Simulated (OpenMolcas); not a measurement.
## Run report: Nd³⁺, multiconfigurational calculation

Nd³⁺, among 6 point charges of −0.5 e at 3.14 Å, octahedron (Oh), whose field is part of the energies. Computed at this level: state-averaged CASSCF, active space 3 electrons in the shell 4f, basis ANO-RCC-VDZP, DKH2 scalar Hamiltonian, spin-orbit coupling by RASSI with atomic mean-field integrals (OpenMolcas).

### Results in brief

| quantity | value |
| --- | --- |
| outcome | converged |
| energy of the lowest spin-free term | −9616.25169 hartree |
| energy of the lowest spin-orbit level | −9616.26871 hartree |
| largest spread among components of a term | 0.6 cm⁻¹ |
| hardware | 1 thread of Arm Neoverse V1, 24 GiB of memory available, shared host |
| wall time | 31 s |

### Notes

Without dynamic correlation the splittings between terms come out too large, often by 20 to 50 %. Caveats: high states of lower spin left out of the spin-orbit mixing; point charges have no covalency; spin-free states above about 49,000 cm⁻¹ are left out of the spin-orbit step.

### Input file
```
&GATEWAY
Coord
1

Nd 0.0 0.0 0.0
Basis=ANO-RCC-VDZP
Group=XYZ
NoMove
AngMom=0.0 0.0 0.0
AMFI
XField
3 Angstrom 0
3.140000 0.000000 0.000000 -0.500000
0.000000 3.140000 0.000000 -0.500000
0.000000 0.000000 3.140000 -0.500000
&SEWARD
&RASSCF
FileOrb=start.orb
Symmetry=2
Spin=4
nActEl=3 0 0
Inactive=15 12
Ras2=0 7
CIRoot=35 35 1
SDav=35
CIMx=300
Iter=120 100
PrWF=0.3
OrbListing=Nothing
MaxOrb=0
>>> COPY $Project.JobIph JOB001
&RASSCF
FileOrb=start.orb
Symmetry=2
Spin=2
nActEl=3 0 0
Inactive=15 12
Ras2=0 7
CIRoot=112 112 1
SDav=112
CIMx=300
Iter=120 100
PrWF=0.3
OrbListing=Nothing
MaxOrb=0
CIOnly
>>> COPY $Project.JobIph JOB002
&RASSI
NrOfJobIphs=2 35 89
1 2 3 4 5 6 7 8 9 10 11 12 13 14 15 16 17 18 19 20 21 22 23 24 25 26 27
28 29 30 31 32 33 34 35
1 2 3 4 5 6 7 8 9 10 11 12 13 14 15 16 17 18 19 20 21 22 23 24 25 26 27
28 29 30 31 32 33 34 35 36 37 38 39 40 41 42 43 44 45 46 47 48 49 50 51
52 53 54 55 56 57 58 59 60 61 62 63 64 65 66 67 68 69 70 71 72 73 74 75
76 77 78 79 80 81 82 83 84 85 86 87 88 89
IphNames
JOB001
JOB002
EJob
SpinOrbit
DIPRint=1.0
SOCoupling=1000.0
Subsets=2
Property=9
'ANGMOM' 1 'ANGMOM' 2 'ANGMOM' 3 'MLTPL  1' 1 'MLTPL  1' 2 'MLTPL  1' 3
'AMFI' 1 'AMFI' 2 'AMFI' 3
SOProperty=3
'ANGMOM' 1 'ANGMOM' 2 'ANGMOM' 3
```

The file start.orb holds starting orbitals from an earlier step. A driver script formed the levels outside the program, from RASSI's spin-orbit matrix and the active-space energies, averaged over the components of each term or state.

Run as:
```bash
OMP_NUM_THREADS=1 MOLCAS_MEM=2252 MOLCAS_PROJECT=a pymolcas a.inp > a.log  # once for each step of the input, in one work folder
```

### The program's output (extracts)
```
--- SEWARD ---
Basis set label: ND.ANO-RCC...7S6P4D2F1G.

      Electronic valence basis set:
      ------------------
      Associated Effective Charge  60.000000 au
      Associated Actual Charge     60.000000 au
      Nuclear Model: Point charge

      Shell  nPrim  nBasis  Cartesian Spherical Contaminant
         s      25       7        X
         p      22       6        X
         d      15       4                 X
         f      11       2                 X
         g       4       1                 X
                  Relativistic Douglas-Kroll-Hess integrals:
                    - DKH order of Hamiltonian: 2
                    - DKH order of Properties : 0
                  Atomic mean-field integrals
--- RASSCF ---
Wave function specifications:
      -----------------------------

      Number of closed shell electrons          54
      Number of electrons in active shells       3
      Max number of holes in RAS1 space          0
      Max nr of electrons in RAS3 space          0
      Number of inactive orbitals               27
      Number of active orbitals                  7
      Number of secondary orbitals              34
      Spin quantum number                      1.5
      State symmetry                             2
Orbital specifications:
      -----------------------

      Symmetry species                           1   2
                                                ag  au
      Frozen orbitals                            0   0
      Inactive orbitals                         15  12
      Active orbitals                            0   7
      RAS1 orbitals                              0   0
      RAS2 orbitals                              0   7
      RAS3 orbitals                              0   0
      Secondary orbitals                        21  13
      Deleted orbitals                           0   0
      Number of basis functions                 36  32
      Number of CSFs                            35
      Number of root(s) required                35
      Iter CI   SX   CI       RASSCF       Energy    max ROT     max BLB   max BLB  Level Ln srch  Step   QN
          iter iter root      energy       change     param      element    value   shift minimum  type update
 Nr of preliminary CI iterations:   1
      Total energies have been shifted. Add                -9000.00 au
        1   1    7    0  -616.09564502    0.00E+00  -9.32E-02   10  23 2 -2.00E-01*  0.07   0.00    SX    NO
        2   1    7    0  -616.17093365   -7.53E-02*  5.30E-02   13  26 1  7.78E-02*  0.35   0.00    SX    NO
        3   1    6    0  -616.18303580   -1.21E-02*  1.82E-02   14  27 1 -2.91E-02*  0.24   0.00    SX    NO
        4   1    6    0  -616.18461803   -1.58E-03*  8.68E-03   10  23 1  1.24E-02*  0.29   0.00    SX    NO
        5   1    6    0  -616.18492069   -3.03E-04*  2.41E-03   12  25 1 -5.29E-03*  0.27   0.71    QN   YES
        6   1    4    0  -616.18498439   -6.37E-05* -9.18E-05   11  21 2  2.21E-04*  0.28   1.01    QN   YES
        7   1    4    0  -616.18498446   -6.81E-08* -6.01E-05   10  20 2  5.46E-05   0.28   1.16    QN   YES
        8   1    4    0  -616.18498446   -5.49E-09   2.42E-05   12  22 2 -1.02E-05   0.28   0.76    QN   YES
      Convergence after  8 iterations
        9   1    4    0  -616.18498447   -8.66E-10   2.42E-05   12  16 2  1.79E-06   0.28   0.76    QN   YES
      Natural orbitals and occupation numbers for root  1
      sym 2:   0.834537   0.834537   0.165463   0.000000   0.165463   0.834537   0.165463
      Natural orbitals and occupation numbers for root  2
      sym 2:   0.701649   0.136881   0.393334   0.705676   0.231402   0.596081   0.234976
      Natural orbitals and occupation numbers for root  3
      sym 2:   0.545730   0.682775   0.083303   0.434670   0.283652   0.300273   0.669597
::    RASSCF root number  1 Total energy:  -9616.25169302
::    RASSCF root number  2 Total energy:  -9616.25169122
::    RASSCF root number  3 Total energy:  -9616.25169122
::    RASSCF root number  4 Total energy:  -9616.25169122
::    RASSCF root number  5 Total energy:  -9616.25169039
::    RASSCF root number  6 Total energy:  -9616.25169039
::    RASSCF root number  7 Total energy:  -9616.25160139
::    RASSCF root number  8 Total energy:  -9616.25160139
::    RASSCF root number  9 Total energy:  -9616.25160139
::    RASSCF root number 10 Total energy:  -9616.25159113
::    RASSCF root number 11 Total energy:  -9616.25159113
::    RASSCF root number 12 Total energy:  -9616.25159113
::    RASSCF root number 13 Total energy:  -9616.25157700
::    RASSCF root number 14 Total energy:  -9616.18503291
::    RASSCF root number 15 Total energy:  -9616.18503291
::    RASSCF root number 16 Total energy:  -9616.18503291
::    RASSCF root number 17 Total energy:  -9616.18498492
::    RASSCF root number 18 Total energy:  -9616.18496493
::    RASSCF root number 19 Total energy:  -9616.18496493
::    RASSCF root number 20 Total energy:  -9616.18496493
::    RASSCF root number 21 Total energy:  -9616.18489914
::    RASSCF root number 22 Total energy:  -9616.14703474
::    RASSCF root number 23 Total energy:  -9616.14703474
::    RASSCF root number 24 Total energy:  -9616.14703474
::    RASSCF root number 25 Total energy:  -9616.14688537
::    RASSCF root number 26 Total energy:  -9616.14688537
::    RASSCF root number 27 Total energy:  -9616.14682036
::    RASSCF root number 28 Total energy:  -9616.14682036
::    RASSCF root number 29 Total energy:  -9616.14682036
::    RASSCF root number 30 Total energy:  -9616.14672929
--- RASSCF ---
Wave function specifications:
      -----------------------------

      Number of closed shell electrons          54
      Number of electrons in active shells       3
      Max number of holes in RAS1 space          0
      Max nr of electrons in RAS3 space          0
      Number of inactive orbitals               27
      Number of active orbitals                  7
      Number of secondary orbitals              34
      Spin quantum number                      0.5
      State symmetry                             2
Orbital specifications:
      -----------------------

      Symmetry species                           1   2
                                                ag  au
      Frozen orbitals                            0   0
      Inactive orbitals                         15  12
      Active orbitals                            0   7
      RAS1 orbitals                              0   0
      RAS2 orbitals                              0   7
      RAS3 orbitals                              0   0
      Secondary orbitals                        21  13
      Deleted orbitals                           0   0
      Number of basis functions                 36  32
      Number of CSFs                           112
      Number of root(s) required               112
      Iter CI   SX   CI       RASSCF       Energy    max ROT     max BLB   max BLB  Level Ln srch  Step   QN
          iter iter root      energy       change     param      element    value   shift minimum  type update
 Nr of preliminary CI iterations:   1
        1   1    0    0 -9616.08417072    0.00E+00   0.00E+00   18  31 2 -6.48E-03*  0.00   0.00    SX    NO
      Natural orbitals and occupation numbers for root  1
      sym 2:   0.445554   0.474863   0.399738   0.434986   0.418713   0.420817   0.405329
      Natural orbitals and occupation numbers for root  2
      sym 2:   0.406999   0.415678   0.438182   0.414694   0.476805   0.404836   0.442806
      Natural orbitals and occupation numbers for root  3
      sym 2:   0.476725   0.410036   0.443912   0.403593   0.415582   0.437198   0.412955
::    RASSCF root number  1 Total energy:  -9616.18603532
::    RASSCF root number  2 Total energy:  -9616.18603532
::    RASSCF root number  3 Total energy:  -9616.18603532
::    RASSCF root number  4 Total energy:  -9616.18601825
::    RASSCF root number  5 Total energy:  -9616.18601825
::    RASSCF root number  6 Total energy:  -9616.18601825
::    RASSCF root number  7 Total energy:  -9616.18596938
::    RASSCF root number  8 Total energy:  -9616.18596938
::    RASSCF root number  9 Total energy:  -9616.18596091
::    RASSCF root number 10 Total energy:  -9616.18596091
::    RASSCF root number 11 Total energy:  -9616.18596091
::    RASSCF root number 12 Total energy:  -9616.16426731
::    RASSCF root number 13 Total energy:  -9616.16426416
::    RASSCF root number 14 Total energy:  -9616.16426416
::    RASSCF root number 15 Total energy:  -9616.16426416
::    RASSCF root number 16 Total energy:  -9616.16426216
::    RASSCF root number 17 Total energy:  -9616.16426216
::    RASSCF root number 18 Total energy:  -9616.16425438
::    RASSCF root number 19 Total energy:  -9616.16425438
::    RASSCF root number 20 Total energy:  -9616.16425438
::    RASSCF root number 21 Total energy:  -9616.15271403
::    RASSCF root number 22 Total energy:  -9616.15271403
::    RASSCF root number 23 Total energy:  -9616.15271403
::    RASSCF root number 24 Total energy:  -9616.15270229
::    RASSCF root number 25 Total energy:  -9616.15270229
::    RASSCF root number 26 Total energy:  -9616.15270229
::    RASSCF root number 27 Total energy:  -9616.15262731
::    RASSCF root number 28 Total energy:  -9616.15259447
::    RASSCF root number 29 Total energy:  -9616.15259447
::    RASSCF root number 30 Total energy:  -9616.15259447
--- RASSI ---
SPIN-FREE ENERGIES:
  (Shifted by EMIN (a.u.) =      -9616.2516930185)

 SF State       Relative EMIN(au)   Rel lowest level(eV)    D:o, cm**(-1)      L_eff

     1             0.0000000000        0.0000000000              0.0000         6.0
     2             0.0000017939        0.0000488145              0.3937         6.0
     3             0.0000017939        0.0000488145              0.3937         6.0
     4             0.0000017939        0.0000488145              0.3937         6.0
     5             0.0000026333        0.0000716571              0.5780         6.0
     6             0.0000026333        0.0000716571              0.5780         6.0
     7             0.0000916321        0.0024934363             20.1109         6.0
     8             0.0000916321        0.0024934363             20.1109         6.0
     9             0.0000916321        0.0024934363             20.1109         6.0
    10             0.0001018889        0.0027725380             22.3620         6.0
    11             0.0001018889        0.0027725380             22.3620         6.0
    12             0.0001018889        0.0027725380             22.3620         6.0
    13             0.0001160229        0.0031571450             25.4641         6.0
    36             0.0656576967        1.7866369457          14410.1988         5.0
    37             0.0656576967        1.7866369457          14410.1988         5.0
    38             0.0656576967        1.7866369457          14410.1988         5.0
    39             0.0656747717        1.7871015802          14413.9463         5.0
    40             0.0656747717        1.7871015802          14413.9463         5.0
    41             0.0656747717        1.7871015802          14413.9463         5.0
    42             0.0657236384        1.7884313089          14424.6713         5.0
    43             0.0657236384        1.7884313089          14424.6713         5.0
    44             0.0657321112        1.7886618666          14426.5309         5.0
    45             0.0657321112        1.7886618666          14426.5309         5.0
    46             0.0657321112        1.7886618666          14426.5309         5.0
    14             0.0666601068        1.8139139131          14630.2024         3.0
    15             0.0666601068        1.8139139131          14630.2024         3.0
    16             0.0666601068        1.8139139131          14630.2024         3.0
    17             0.0667080972        1.8152197981          14640.7350         0.0
    18             0.0667280869        1.8157637449          14645.1223         3.0
    19             0.0667280869        1.8157637449          14645.1223         3.0
    20             0.0667280869        1.8157637449          14645.1223         3.0
    21             0.0667938755        1.8175539454          14659.5612         3.0
    47             0.0874257047        2.3789746172          19187.7243         4.0
    48             0.0874288577        2.3790604149          19188.4163         4.0
    49             0.0874288577        2.3790604149          19188.4163         4.0
    50             0.0874288577        2.3790604149          19188.4163         4.0
    51             0.0874308583        2.3791148537          19188.8554         4.0
    52             0.0874308583        2.3791148537          19188.8554         4.0
    53             0.0874386388        2.3793265743          19190.5630         4.0
    54             0.0874386388        2.3793265743          19190.5630         4.0
Eigenvalues of complex Hamiltonian:
   -----------------------------------
  (Shifted by EMIN (a.u.) =      -9616.2516930185)

 SO State       Relative EMIN(au)   Rel lowest level(eV)    D:o, cm**(-1)     J-value

     1            -0.0170121054        0.0000000000              0.0000         3.6
     2            -0.0170121054        0.0000000000              0.0000         3.6
     3            -0.0170002677        0.0003221214              2.5981         3.3
     4            -0.0170002677        0.0003221214              2.5981         3.5
     5            -0.0170002677        0.0003221214              2.5981         3.6
     6            -0.0170002677        0.0003221214              2.5981         3.9
     7            -0.0169283862        0.0022781160             18.3742         3.8
     8            -0.0169283862        0.0022781160             18.3742         3.4
     9            -0.0169283862        0.0022781160             18.3742         3.7
    10            -0.0169283862        0.0022781160             18.3742         3.4
    11            -0.0079168049        0.2474957354           1996.1877         4.7
    12            -0.0079168049        0.2474957354           1996.1877         4.1
    13            -0.0079168049        0.2474957354           1996.1877         4.7
    14            -0.0079168049        0.2474957354           1996.1877         4.1
    15            -0.0079070036        0.2477624415           1998.3389         4.4
    16            -0.0079070036        0.2477624415           1998.3389         4.4
    17            -0.0078617618        0.2489935349           2008.2683         4.3
    18            -0.0078617618        0.2489935349           2008.2683         4.3
    19            -0.0078617618        0.2489935349           2008.2683         4.5
    20            -0.0078617618        0.2489935349           2008.2683         4.5
    21            -0.0078516451        0.2492688239           2010.4887         4.4
    22            -0.0078516451        0.2492688239           2010.4887         4.4
    23             0.0019082207        0.5148483036           4152.5316         6.2
    24             0.0019082207        0.5148483036           4152.5316         4.9
    25             0.0019082207        0.5148483036           4152.5316         5.5
    26             0.0019082207        0.5148483036           4152.5316         4.0
    27             0.0019122075        0.5149567879           4153.4066         5.2
    28             0.0019122075        0.5149567879           4153.4066         5.2
    29             0.0019604730        0.5162701601           4163.9997         5.2
    30             0.0019604730        0.5162701601           4163.9997         5.2
    31             0.0019707496        0.5165497994           4166.2551         5.4
    32             0.0019707496        0.5165497994           4166.2551         5.0
    33             0.0019707496        0.5165497994           4166.2551         5.4
    34             0.0019707496        0.5165497994           4166.2551         5.0
    35             0.0019832401        0.5168896849           4168.9965         5.2
    36             0.0019832401        0.5168896849           4168.9965         5.2
    37             0.0122474299        0.7961925164           6421.7257         4.6
    38             0.0122474299        0.7961925164           6421.7257         7.2
    39             0.0122474299        0.7961925164           6421.7257         7.2
    40             0.0122474299        0.7961925164           6421.7257         4.6
    41             0.0122479961        0.7962079252           6421.8500         6.0
Weights of the five most important spin-orbit-free states for each spin-orbit state.

 SO State  Total energy (au)           Spin-free states, spin, and weights
 -------------------------------------------------------------------------------------------------------
    1        -0.017012       5 1.5  0.2053    6 1.5  0.2053    2 1.5  0.1390    3 1.5  0.1390    4 1.5  0.1390
    2        -0.017012       5 1.5  0.2053    6 1.5  0.2053    2 1.5  0.1390    3 1.5  0.1390    4 1.5  0.1390
    3        -0.017000       1 1.5  0.1887    3 1.5  0.1812    4 1.5  0.1261    6 1.5  0.0858    5 1.5  0.0858
    4        -0.017000       1 1.5  0.1887    4 1.5  0.1622    3 1.5  0.1244    6 1.5  0.0858    5 1.5  0.0858
    5        -0.017000       1 1.5  0.1887    2 1.5  0.1641    3 1.5  0.1148    5 1.5  0.0858    6 1.5  0.0858
    6        -0.017000       2 1.5  0.1918    1 1.5  0.1887    4 1.5  0.1096    6 1.5  0.0858    5 1.5  0.0858
    7        -0.016928       8 1.5  0.1722   12 1.5  0.1692   13 1.5  0.1668   10 1.5  0.1428    9 1.5  0.1229
    8        -0.016928       7 1.5  0.1695   11 1.5  0.1678   13 1.5  0.1668   10 1.5  0.1455    9 1.5  0.1282
    9        -0.016928      12 1.5  0.1701    8 1.5  0.1678   13 1.5  0.1668   10 1.5  0.1546    9 1.5  0.1269
   10        -0.016928      11 1.5  0.1806    7 1.5  0.1691   13 1.5  0.1668   10 1.5  0.1337    9 1.5  0.1242
   11        -0.007917       1 1.5  0.1500    4 1.5  0.1479    5 1.5  0.1145    6 1.5  0.1145    2 1.5  0.1143
   12        -0.007917       1 1.5  0.1500    2 1.5  0.1386    3 1.5  0.1341    6 1.5  0.1145    5 1.5  0.1145
```

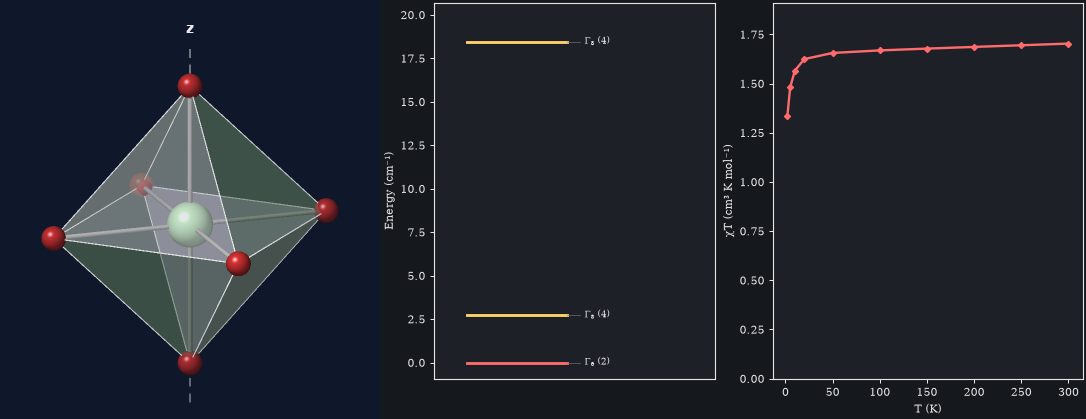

*Nd³⁺ (4f³) among 6 point charges of −0.5 e at 3.14 Å, arranged as: octahedron (Oh), with its levels and susceptibility. Labels give the representation in O, Td, D4 or D3 as the site allows (double group for half-integer spin) where it could be assigned and, in brackets, the degeneracy; spin-free states, where drawn, share the zero of the spin-orbit levels. Powder susceptibility by Van Vleck's formula.*

The ground level is Γ₆, a Kramers doublet, 98 % from states of spin multiplicity 4 (of the 112 states of multiplicity 2, 89 enter the spin-orbit step), effective J = 4.50, with |mJ| = 1/2 the largest share (58 %). Its principal g values are 2.68, 2.68 and 2.68, isotropic. The next level lies at 2.7 cm⁻¹ (Γ₈). The lowest J multiplet spreads over 18 cm⁻¹. χT is 1.33 cm³ K mol⁻¹ at 2 K and 1.70 at 300 K, an effective moment of 3.69 μB.
